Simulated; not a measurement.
# Band gap of InP (F-43m) from density functionals to GW, part 2 of 2

What gap does each level of theory give for InP (F-43m), and in what time?

Density functionals, hybrids and G0W0, plane waves, PAW. Known limits of the many-body steps: finite bands, screening cutoff and k mesh; no spin-orbit coupling in G0W0; d shells not analysed; large ε∞ on the G0W0 mesh.

So far. Step 6 (HSE06 on the 4×4×4 mesh): Over mesh and listed points the gap is 1.509 eV, direct, at k = Γ. HSE06 against PBE: 1.509 − 0.692 = +0.817 eV. The runs also differ in mesh (8×8×8 and 4×4×4), so how much of this comes from the functional alone is not known. Step 7 (PBE0 on the 4×4×4 mesh): Over mesh and listed points the gap is 2.173 eV, direct, at k = Γ. PBE0 against HSE06: 2.173 − 1.509 = +0.664 eV, with the same mesh, files and cutoff, and both edges at the same k points.

In doubt: masses and optical values from hybrid runs of this build are listed as unsure (steps 10, 11), which bears on the screening that GW takes from such a start.

## Step 8: DDH-PBE0 on the 4×4×4 mesh

The input asks for a share of exact exchange of one over the crystal's ε∞, which the program works out first.

This step: DFT, dielectric-dependent PBE0 (fraction 1/eps_inf of PBE), plane waves, PAW; PAW set soft_1.

File input.yaml:

```yaml
crystal:
  lattice:
    - [0.0, 2.93435, 2.93435]
    - [2.93435, 0.0, 2.93435]
    - [2.93435, 2.93435, 0.0]
  atoms:
    - { symbol: In, position: [0.0, 0.0, 0.0] }
    - { symbol: P, position: [0.25, 0.25, 0.25] }
  host: atoms
kpoints:
  mp_grid: { grid: [4, 4, 4] }
  band_path:
    path:
      - [0.0, 0.0, 0.0]
      - [-0.5, -0.5, 0.0]
      - [-0.375, -0.375, 0.25]
      - [-0.375, 0.0, 0.375]
      - [0.0, 0.0, 0.5]
      - [-0.5, -0.25, 0.25]
    npoints: 1
hamiltonian:
  xc:
    exchange: pbe
    correlation: pbe
    exx: { coeff: inverse_dielectric }
  pseudopotentials: { kind: paw, paw: { folder: soft_1 } }
scf:
  occupations: { method: fixed }
  n_extra_bands: 4
output:
  eigenvalues: true
```

The run is started by

```bash
$ dft run input.yaml --threads 3 --pin off --max-ram 92160MiB --backend cuda --events-out ev --progress --plain --runs-dir out --devices 1 --max-vram 13GiB
```

Numbers of over 12 decimals in the logs are rounded to 6 here.

Log:

```text
[...]
the fraction of exact exchange is that of a crystal of In1P1
GPUs: using 1 of 1 available (devices: 1).
[...]
a weight of exact exchange comes from the crystal, and the text's number only plans the run
Solving k-mesh 4×4×4 for the fraction of exact exchange
[...]
Internal energy: -6355.396752 eV  (E = F + TS)
E sigma→0 (E₀):  -6355.396752 eV
Fermi energy:    6.740521 eV
[...]
--- Band table (eV; the first three rows and the last of 8) ---
  k-point 0: bands = [... 5 lower, -5.2290, 6.7405, 6.7405, 6.7405, 7.9474, 11.3581, 11.3581, 11.3581]
  k-point 1: bands = [... 5 lower, -4.5349, 3.1908, 6.1649, 6.1649, 9.0414, 12.0785, 12.0785, 12.6344]
  k-point 2: bands = [... 5 lower, -3.4579, 0.7939, 5.7306, 5.7306, 8.7370, 12.0887, 12.0887, 14.4232]
  k-point 7: bands = [... 5 lower, -2.7038, 0.9404, 3.6790, 3.7320, 11.5443, 11.7260, 12.8760, 13.4904]
[key lines of the parts left out:]
Free energy (F): -6355.396752 eV
```

Run time: 16 s. Hardware: 1 × NVIDIA H100 80GB HBM3 (shared by 6 runs) with 3 threads of AMD EPYC 7R13 (Zen 3), shared host; peak memory 1.1 GiB; 16 s of CPU time.

Numbers from this step:

```
gap                     : 1.207 eV
valence top at          : Γ
conduction bottom at    : Γ
least direct gap        : 1.207 eV
exact-exchange fraction : 0.09114
```

Over mesh and listed points the gap is 1.207 eV, direct, at k = Γ. DDH-PBE0 against PBE0: 1.207 − 2.173 = −0.966 eV, with the same mesh, files and cutoff, and both edges at the same k points.

## Step 9: G0W0@PBE, 4×4×4 mesh, 324 empty bands, screening to 200 eV, PAW set soft_1 files

G0W0 replaces the xc potential by a self-energy built once from the orbitals of the start. Levels are corrected in the window of bands that the input names, at points of the mesh.

This step: G0W0 on PBE, plane waves, PAW; PAW set soft_1.

File input.yaml:

```yaml
crystal:
  lattice:
    - [0.0, 2.93435, 2.93435]
    - [2.93435, 0.0, 2.93435]
    - [2.93435, 2.93435, 0.0]
  atoms:
    - { symbol: In, position: [0.0, 0.0, 0.0] }
    - { symbol: P, position: [0.25, 0.25, 0.25] }
kpoints:
  mp_grid: { grid: [4, 4, 4] }
hamiltonian:
  xc: pbe
  pseudopotentials: { kind: paw, paw: { folder: soft_1 } }
scf:
  occupations: { method: fixed }
gw:
  n_empty_bands: 324
  ecut_chi: 200.0
  qp_bands: [v2, c2]
  qp_kpoints: band_edges
  screening: { model: contour_deformation }
```

Log:

```text
GPUs: using 1 of 1 available (devices: 1).
[...]
GPU FFT provider: cuFFT
GPU libraries: cuBLAS 13.8.2, cuFFT 12.4.0, cuSOLVER 12.3.4
Crystal: 2 atoms, lattice volume = 50.532 Å³
Basis set: ecut = 420 eV, 965 PW (Γ)
Bands: 13, of which v1, the nominal top of the filled ones, is band 9 counted from 1 (8 counted from 0)
Symmetry: 24 space group operations
[...]
k-points: 8 of 64 (time reversal used)
[...]
1    11     11.7822    -7.0653    -4.7184   -11.7924  0.7390    11.7909    11.7909  root
[...]
7     8      4.0771   -15.3071     2.3379   -12.3513  0.6997     3.4294     3.4592  root
     7     9      4.1163   -14.6256     2.2035   -11.8208  0.7027     3.4835     3.5149  root
     7    10     11.2988    -6.9539    -4.4031   -11.2150  0.7404    11.1575    11.1567  root
     7    11     11.3753    -9.0184    -5.0957   -14.1990  0.7164    11.4605    11.4602  root
[key lines of the parts left out:]
SCF converged after 7 iterations
Free energy (F): -6353.944518 eV
Fermi energy:    7.024351 eV
```

It took 15 s on 1 × NVIDIA H100 80GB HBM3 (shared by 6 runs) with 3 threads; peak memory 1.2 GiB.

This step gave:

```yaml
bands_summed: 333
rpa_eps_infinity_on_this_mesh_eigenvalues: 47.15, 47.15, 47.15
plane_waves_in_the_screening_matrix: 331
g0w0_gap_over_the_corrected_points: 1.140 eV
k_of_the_valence_top: 0, 0, 0
k_of_the_conduction_bottom: 0, 0, 0
starting_gap_on_the_mesh: 0.6788 eV
z_at_the_valence_top: 0.7325
z_at_the_conduction_bottom: 0.7526
least_direct_g0w0_gap_over_the_corrected_points: 1.140 eV
```

Over 6 of 8 irreducible mesh points the G0W0 gap is 1.140 eV, direct, at k = Γ. The PBE gap of this run on the mesh is 0.679 eV. The two states that bound the G0W0 gap lie that far apart at the start, so the correction of the gap is 1.140 − 0.679 = +0.461 eV.

## Step 10: G0W0@HSE06, 4×4×4 mesh, 150 empty bands, screening to 120 eV, PAW set soft_1 files

This step: G0W0 on HSE06, plane waves, PAW; PAW set soft_1.

Edit input.yaml of step 9 so:

```diff
@@ -11,3 +11,3 @@
 hamiltonian:
-  xc: pbe
+  xc: hse06
   pseudopotentials: { kind: paw, paw: { folder: soft_1 } }
@@ -16,4 +16,4 @@
 gw:
-  n_empty_bands: 324
-  ecut_chi: 200.0
+  n_empty_bands: 150
+  ecut_chi: 120
   qp_bands: [v2, c2]
```

Log:

```text
GPUs: using 1 of 1 available (devices: 1).
[...]
GPU FFT provider: cuFFT
GPU libraries: cuBLAS 13.8.2, cuFFT 12.4.0, cuSOLVER 12.3.4
Crystal: 2 atoms, lattice volume = 50.532 Å³
Basis set: ecut = 420 eV, 965 PW (Γ)
Bands: 13, of which v1, the nominal top of the filled ones, is band 9 counted from 1 (8 counted from 0)
Symmetry: 24 space group operations
[...]
k-points: 8 of 64 (time reversal used)
[...]
1    10      9.1673    -8.4794    -3.9829   -12.3879  0.7890     9.0929     9.0928  root
     1    11     12.2399    -6.8757    -4.3687   -11.1496  0.7742    12.1454    12.1451  root
[...]
6     8      4.0564   -15.5883     2.0008   -13.4139  0.7536     3.8821     3.8828  root
     6     9      4.0564   -15.5883     2.0008   -13.4139  0.7536     3.8821     3.8828  root
     6    10      8.9580    -6.1843    -3.6684    -9.6573  0.8002     8.7632     8.7625  root
     6    11      9.5836    -7.3992    -3.9027   -11.1958  0.7921     9.4777     9.4775  root
[key lines of the parts left out:]
Free energy (F): -6358.484187 eV
Fermi energy:    6.580454 eV
```

Elapsed: 16 s, on 1 × NVIDIA H100 80GB HBM3 (shared by 6 runs) with 3 threads; peak memory 1.1 GiB.

This step gave:

```yaml
bands_summed: 159
rpa_eps_infinity_on_this_mesh_eigenvalues: 13.67, 13.67, 13.67
plane_waves_in_the_screening_matrix: 169
g0w0_gap_over_the_corrected_points: 1.604 eV
k_of_the_valence_top: 0, 0, 0
k_of_the_conduction_bottom: 0, 0, 0
starting_gap_on_the_mesh: 1.509 eV
z_at_the_valence_top: 0.7716
z_at_the_conduction_bottom: 0.7896
least_direct_g0w0_gap_over_the_corrected_points: 1.604 eV
```

Over 5 of 8 irreducible mesh points the G0W0 gap is 1.604 eV, direct, at k = Γ. The HSE06 gap of this run on the mesh is 1.509 eV. The two states that bound the G0W0 gap lie that far apart at the start, so the correction of the gap is 1.604 − 1.509 = +0.095 eV. G0W0@HSE06 against G0W0@PBE with 159 bands (a further run, in the table below): 1.604 − 1.178 = +0.426 eV, with the same mesh, files and cutoffs, and both edges at the same k points.

## Step 11: G0W0@PBE0, 4×4×4 mesh, 150 empty bands, screening to 120 eV, PAW set soft_1 files

This step: G0W0 on PBE0, plane waves, PAW; PAW set soft_1.

Edit input.yaml of step 10 so:

```diff
@@ -11,3 +11,3 @@
 hamiltonian:
-  xc: hse06
+  xc: pbe0
   pseudopotentials: { kind: paw, paw: { folder: soft_1 } }
```

Log:

```text
GPUs: using 1 of 1 available (devices: 1).
[...]
GPU FFT provider: cuFFT
GPU libraries: cuBLAS 13.8.2, cuFFT 12.4.0, cuSOLVER 12.3.4
Crystal: 2 atoms, lattice volume = 50.532 Å³
Basis set: ecut = 420 eV, 965 PW (Γ)
Bands: 13, of which v1, the nominal top of the filled ones, is band 9 counted from 1 (8 counted from 0)
Symmetry: 24 space group operations
[...]
k-points: 8 of 64 (time reversal used)
[...]
1    10      9.4950    -8.4644    -3.8929   -12.0540  0.8063     9.1927     9.1917  root
     1    11     12.5974    -6.8671    -4.2403   -10.7842  0.7945    12.2757    12.2741  root
[...]
6     8      3.6634   -15.5927     1.8766   -13.8057  0.7748     3.7529     3.7530  root
     6     9      3.6634   -15.5927     1.8766   -13.8057  0.7748     3.7529     3.7530  root
     6    10      9.2758    -6.1755    -3.5752    -9.3307  0.8169     8.8576     8.8557  root
     6    11      9.9198    -7.3725    -3.8049   -10.8334  0.8096     9.5771     9.5758  root
[key lines of the parts left out:]
Free energy (F): -6357.966638 eV
Fermi energy:    6.227334 eV
```

Elapsed: 26 s, on 1 × NVIDIA H100 80GB HBM3 (shared by 6 runs) with 3 threads; peak memory 1.1 GiB.

Numbers from this step:

- bands summed: 159
- RPA ε∞ on this mesh (eigenvalues): 10.43, 10.43, 10.43
- plane waves in the screening matrix: 169
- G0W0 gap over the corrected points: 1.787 eV
- k of the valence top: 0, 0, 0
- k of the conduction bottom: 0, 0, 0
- starting gap on the mesh: 2.173 eV
- Z at the valence top: 0.7899
- Z at the conduction bottom: 0.8065
- least direct G0W0 gap over the corrected points: 1.787 eV

Over 5 of 8 irreducible mesh points the G0W0 gap is 1.787 eV, direct, at k = Γ. The PBE0 gap of this run on the mesh is 2.173 eV. The two states that bound the G0W0 gap lie that far apart at the start, so the correction of the gap is 1.787 − 2.173 = −0.386 eV. G0W0@PBE0 against G0W0@HSE06 with 159 bands: 1.787 − 1.604 = +0.183 eV, with the same mesh, files and cutoffs, and both edges at the same k points. The program's warnings for this run: coarse exchange mesh.

## Step 12: Gap and time by level

Each gap is the least one over the points named; times are wall times on shared hosts, not benchmarks. A G0W0 time includes the run's own self-consistent start. Runs with listed points see these and the mesh alone, so an edge that moves elsewhere is missed. Rows marked * are further runs, not shown as steps, whose inputs differ from the G0W0 step on the same start in the columns given; solver thresholds can differ too.

```csv
level,mesh,"files, cutoff","bands summed, screening",points,gap (eV),valence top,conduction bottom,least direct gap (eV),time
LDA,8×8×8,"soft_1 PAW, 420 eV",-,mesh and listed points,0.458,Γ,Γ,0.458,5.5 s
PBE,8×8×8,"soft_1 PAW, 420 eV",-,mesh and path,0.692,Γ,Γ,0.692,6.4 s
PBE+SOC,8×8×8,"soft_1 PAW, 420 eV",-,mesh and listed points,0.664,Γ,Γ,0.664,7.7 s
r2SCAN,8×8×8,"soft_1 PAW, 500 eV",-,mesh and listed points,1.138,Γ,Γ,1.138,7.5 s
HSE06,4×4×4,"soft_1 PAW, 420 eV",-,mesh and listed points,1.509,Γ,Γ,1.509,12 s
PBE0,4×4×4,"soft_1 PAW, 420 eV",-,mesh and listed points,2.173,Γ,Γ,2.173,13 s
DDH-PBE0,4×4×4,"soft_1 PAW, 420 eV",-,mesh and listed points,1.207,Γ,Γ,1.207,16 s
G0W0@PBE*,4×4×4,"soft_1 PAW, 420 eV","62, 60 eV",6 of 8 irreducible mesh points,1.168,Γ,Γ,1.168,6.9 s
G0W0@PBE*,4×4×4,"soft_1 PAW, 420 eV","159, 120 eV",6 of 8 irreducible mesh points,1.178,Γ,Γ,1.178,14 s
G0W0@PBE,4×4×4,"soft_1 PAW, 420 eV","333, 200 eV",6 of 8 irreducible mesh points,1.140,Γ,Γ,1.140,15 s
G0W0@HSE06,4×4×4,"soft_1 PAW, 420 eV","159, 120 eV",5 of 8 irreducible mesh points,1.604,Γ,Γ,1.604,16 s
G0W0@PBE0,4×4×4,"soft_1 PAW, 420 eV","159, 120 eV",5 of 8 irreducible mesh points,1.787,Γ,Γ,1.787,26 s
```

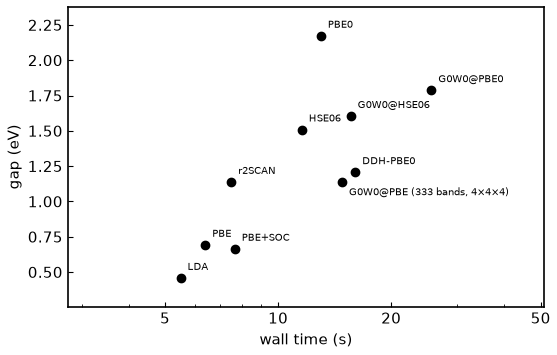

Gap against wall time for the runs shown as steps.

## Step 13: Results

| Property | Result |
| --- | --- |
| LDA, over mesh and listed points | 0.458 eV |
| PBE, over mesh and path | 0.692 eV |
| PBE+SOC, over mesh and listed points | 0.664 eV |
| r2SCAN, over mesh and listed points | 1.138 eV |
| HSE06, over mesh and listed points | 1.509 eV |
| PBE0, over mesh and listed points | 2.173 eV |
| DDH-PBE0, over mesh and listed points | 1.207 eV |
| G0W0@PBE (333 bands, 4×4×4), over 6 of 8 irreducible mesh points | 1.140 eV |
| G0W0@HSE06, over 5 of 8 irreducible mesh points | 1.604 eV |
| G0W0@PBE0, over 5 of 8 irreducible mesh points | 1.787 eV |
| known limits | finite bands, screening cutoff and k mesh; no spin-orbit coupling in G0W0; d shells not analysed; large ε∞ on the G0W0 mesh |

**Reading.** The rows run from 0.458 eV (LDA) to 2.173 eV (PBE0). They differ in mesh, plane-wave cutoff, bands and screening cutoff of G0W0 and the points over which the gap was sought as well as in level, so only pairs that share these are like for like. PBE against LDA: 0.692 − 0.458 = +0.234 eV, with the same mesh, files and cutoff, and both edges at the same k points. PBE+SOC against PBE: 0.664 − 0.692 = −0.028 eV, with the same mesh, set of files (read in its fully relativistic form for the spin-orbit run) and cutoff, and both edges at the same k points. The spin-orbit run sees mesh and listed points alone, so its gap is an upper bound: the coupling can move an edge off these points, the more so as this crystal has no centre of inversion, and the change over the zone, its sign included where it is small, is not known. PBE0 against HSE06: 2.173 − 1.509 = +0.664 eV, with the same mesh, files and cutoff, and both edges at the same k points. DDH-PBE0 against PBE0: 1.207 − 2.173 = −0.966 eV, with the same mesh, files and cutoff, and both edges at the same k points. G0W0@HSE06 against G0W0@PBE with 159 bands: 1.604 − 1.178 = +0.426 eV, with the same mesh, files and cutoffs, and both edges at the same k points. G0W0@PBE0 against G0W0@HSE06 with 159 bands: 1.787 − 1.604 = +0.183 eV, with the same mesh, files and cutoffs, and both edges at the same k points. The dielectric-dependent hybrid took 0.091 of exact exchange, against 0.25 in PBE0. G0W0@PBE (333 bands, 4×4×4) moves the gap of its own start on the mesh by 1.140 − 0.679 = +0.461 eV, between the same two levels. Both edges that PBE shows over mesh and path lie at k points where levels were corrected. Levels at other points were not corrected, so a lower G0W0 gap elsewhere in the zone is not ruled out. G0W0@HSE06 moves the gap of its own start on the mesh by 1.604 − 1.509 = +0.095 eV, between the same two levels. Both edges that HSE06 shows over mesh and listed points lie at k points where levels were corrected. Levels at other points were not corrected, so a lower G0W0 gap elsewhere in the zone is not ruled out. G0W0@PBE0 moves the gap of its own start on the mesh by 1.787 − 2.173 = −0.386 eV, between the same two levels. Both edges that PBE0 shows over mesh and listed points lie at k points where levels were corrected. Levels at other points were not corrected, so a lower G0W0 gap elsewhere in the zone is not ruled out. What spin-orbit coupling does to the G0W0 levels was not computed, so no sum with the G0W0 gap is formed. For G0W0@PBE: from 62 bands and 60 eV to 333 bands and 200 eV the gap moves by 1.140 − 1.168 = −0.028 eV (rung by rung 1.168, 1.178, 1.140 eV); bands and screening cutoff rise together, so their parts are not told apart. The gap turns back along the series (1.168, 1.178, 1.140 eV), so no line is drawn and the limit is not known. The other G0W0 rows are shown at one basis each (159 bands), so their distance from the limit is not known here. For G0W0@PBE0: the program's warnings for this run: coarse exchange mesh. The G0W0 runs are scalar-relativistic. One-shot GW is known to converge slowly in bands for compounds with shallow d shells. The cell holds In; the filling of the d shell and its place against the gap were not analysed here. The largest eigenvalue of the RPA ε∞ is large: 47 in G0W0@PBE (4×4×4, 333 bands), 47 in G0W0@PBE (4×4×4, 62 bands) and 47 in G0W0@PBE (4×4×4, 159 bands). A perturbation-theory run of this series on PBE, not shown as a step (6×6×6 (response on 512 points) mesh, soft_1 PAW), gives 11.0, so a mesh with so large a value overstates the long-range screening, which bears on the G0W0 gap by an amount not known here. No pair of G0W0 runs that differ in the mesh alone is shown (4×4×4 is a supercell whose nearest images lie 17 Å apart), so the error from the mesh is not known here. G0W0@PBE runs of this series with other atomic data on the same mesh, not shown as steps, give 1.151 eV (hard PAW, 710 eV, 163 bands, screening to 120 eV; the table's row with the same empty bands and screening cutoff has 1.178 eV); where bands and cutoffs differ too, the part of the files is not isolated.

[Paths, hosts, dates, memory and timing lines, banners, echoed tables and standing remarks are left out of the program output.]

[Logs are printed without paths, hosts, clocks, repeated set-up lines and the standing remarks that a program may print on its own settings, such as how far it seeks lower states.]

[Runs of the session that timed out or met a known fault of the program may be left out.]

[Cells called generated may have been cut or substituted from an entry of the Crystallography Open Database or the Materials Project.]

[Hosts, paths, dates, database ids (printed as entryN), source tags and the programs' standing remarks are cut or masked in the printed files.]

[Where an RPA ε∞ is given, it is that of the G0W0 mesh and is not shown converged in it. Names of k-points follow the symmetry that the program found, which can be lower than the space group named. Band edges on a path are those of the sampled points; other points can move an edge, and change direct to indirect where valleys lie close.]

[Hybrid gaps are those of their k-mesh and are not shown converged in it.]
